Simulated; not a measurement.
**Al2BC3: one candidate of a structure search**

Where does this trial cell of Al2BC3 go when cell and atoms are let free?

Program: an electronic-structure code. Level of theory: DFT PBE, scalar-relativistic, plane waves, PAW. These are calculated values, not measurements.

## Step 1: The structure to begin with

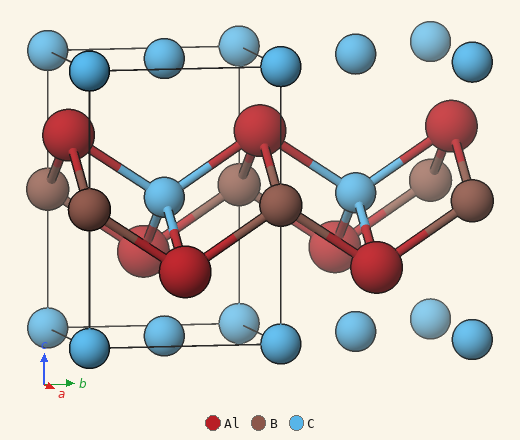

The starting structure, seen slightly off an axis (aluminium red, boron brown, carbon blue). 1×2×1 cells are drawn. Atoms on the faces are drawn again on the opposite ones.

Structure file:

```
Al B C
1.0
     3.95531    0.00000    0.00000
     0.00000    3.95531    0.00000
     0.00000    0.00000    5.63266
Al B C
2 1 3
Cartesian
  0.0000 1.9777 1.5090
  1.9777 0.0000 4.1236
  0.0000 0.0000 2.8163
  1.9777 1.9777 0.0000
  0.0000 0.0000 0.0000
  1.9777 1.9777 2.8163
```

The cell is invented: species swapped into a database cell of Li3MnAs2 (P-4m2, No. 115), with C on the Li sites, B on the Mn sites and Al on the As sites. Its size is a rough estimate.

## Step 2: Probe: one point on a coarse mesh

input.yaml

```yaml
crystal:
  lattice:
    - [3.95531407, 0.0, 0.0]
    - [0.0, 3.95531407, 0.0]
    - [0.0, 0.0, 5.63266165]
  atoms:
    - { symbol: Al, position: [0.0, 0.5, 0.26791] }
    - { symbol: Al, position: [0.5, 0.0, 0.73209] }
    - { symbol: B, position: [0.0, 0.0, 0.5] }
    - { symbol: C, position: [0.5, 0.5, 0.0] }
    - { symbol: C, position: [0.0, 0.0, 0.0] }
    - { symbol: C, position: [0.5, 0.5, 0.5] }
basis:
  ecutwfc: 420
kpoints:
  mp_grid: { grid: [4, 4, 4] }
hamiltonian:
  xc: pbe
scf:
  occupations: { method: gaussian, width: 0.1 }
  lower_state_search: "off"
output:
  forces: true
  stress: true
  eigenvalues: true
```

Started as:

```
> dft run input.yaml --threads 1 --pin off --max-ram 2560MiB --backend cpu --events-out ev --progress --plain --runs-dir out
```

Standard output, cut to the lines that bear on the results:

```text
[...]
SCF converged after 6 iterations
Free energy (F): -1970.399461 eV
[...]
E sigma→0 (E₀):  -1970.389705 eV
Entropy (-TS):   -0.019512 eV (-3.252 meV/atom)
Fermi energy:    4.277316 eV
[...]
--- Forces (eV/Å), atoms counted from 1 ---
  atom   1  Al    -0.00000000     0.00000000    -1.01551735
  atom   2  Al    -0.00000000     0.00000000     1.01551735
  atom   3  B      0.00000000    -0.00000000    -0.00000000
  atom   4  C      0.00000000    -0.00000000    -0.00000000
  atom   5  C     -0.00000000     0.00000000     0.00000000
  atom   6  C     -0.00000000     0.00000000     0.00000000
[...]
--- Stress (GPa, compression-positive) ---
      -24.595499      -0.000000      -0.000000
       -0.000000     -24.595499      -0.000000
       -0.000000      -0.000000     -26.178747
  P = ⅓ Tr σ = -25.1232 GPa (-251.232 kbar)
--- Band table (eV; the first three rows and the last of 18) ---
  k-point 0: bands = ["-7.6133", "-5.2821", "-2.9916", "-1.4411", "-0.0538", "1.1837", "1.1837", "3.0338", "3.0338", "3.0951", "5.6145", "5.8058", "5.8058", "7.0883", "7.1602", "7.1602", "8.0864"]
[...]
```

Wall time 3.7 s (1 thread of Intel Xeon at 2.50GHz (Skylake/Cascade Lake), shared host); peak memory 0.32 GiB.

The probe gives pressure -25.1 GPa, largest force 1.02 eV/Å, gap on this mesh none (metal). A guess like this is first relaxed loosely on the coarse mesh.

## Step 3: Spin check on a coarse mesh

Edit input.yaml of step 2 so:

```diff
@@ -9,5 +9,5 @@
     - { symbol: B, position: [0.0, 0.0, 0.5] }
-    - { symbol: C, position: [0.5, 0.5, 0.0] }
-    - { symbol: C, position: [0.0, 0.0, 0.0] }
-    - { symbol: C, position: [0.5, 0.5, 0.5] }
+    - { symbol: C, position: [0.5, 0.5, 0.0], spin: 1.0 }
+    - { symbol: C, position: [0.0, 0.0, 0.0], spin: 1.0 }
+    - { symbol: C, position: [0.5, 0.5, 0.5], spin: 1.0 }
 basis:
@@ -25 +25,4 @@
   eigenvalues: true
+  populations: true
+magnetization:
+  spin_polarized: true
```

Started as:

```
> dft run input.yaml --threads 1 --pin off --max-ram 2560MiB --backend cpu --events-out ev --progress --plain --runs-dir out
```

Standard output, cut to the lines that bear on the results:

```text
[...]
SCF converged after 26 iterations
Magnetization: 0.0000 μB (10.5000 up, 10.5000 down)
Absolute magnetization: 0.0000 μB (∫|ρ↑−ρ↓|, with the PAW one-centre terms)
Spin contamination: 0.0000 ħ² per cell (⟨S²⟩ above its minimum at these occupations)
[...]
--- Löwdin populations: 6 sites ---
  site symbol       q [e]    m [muB]
     0     Al      2.2597     0.0000
     1     Al      2.2597     0.0000
     2      B      3.2857     0.0000
     3      C      4.3221    -0.0000
     4      C      4.3201     0.0000
     5      C      4.4171    -0.0000
  spilling = 0.006454 (of n_electrons = 21.000000)
```

It took 28 s on 1 thread of Intel Xeon at 2.50GHz (Skylake/Cascade Lake), shared host; peak memory 0.34 GiB.

Site by site:

```tsv
atom	Löwdin electrons
Al1	2.26
Al2	2.26
B3	3.29
C4	4.32
C5	4.32
C6	4.42
```

The same cell is solved with trial moments on C. The largest site moment that stays is 0.00 μB and the cell's total 0.00 μB. The workflow keeps spin only above 0.25 μB on a site, so the next run goes without spin.

[end of part 1 of 4]
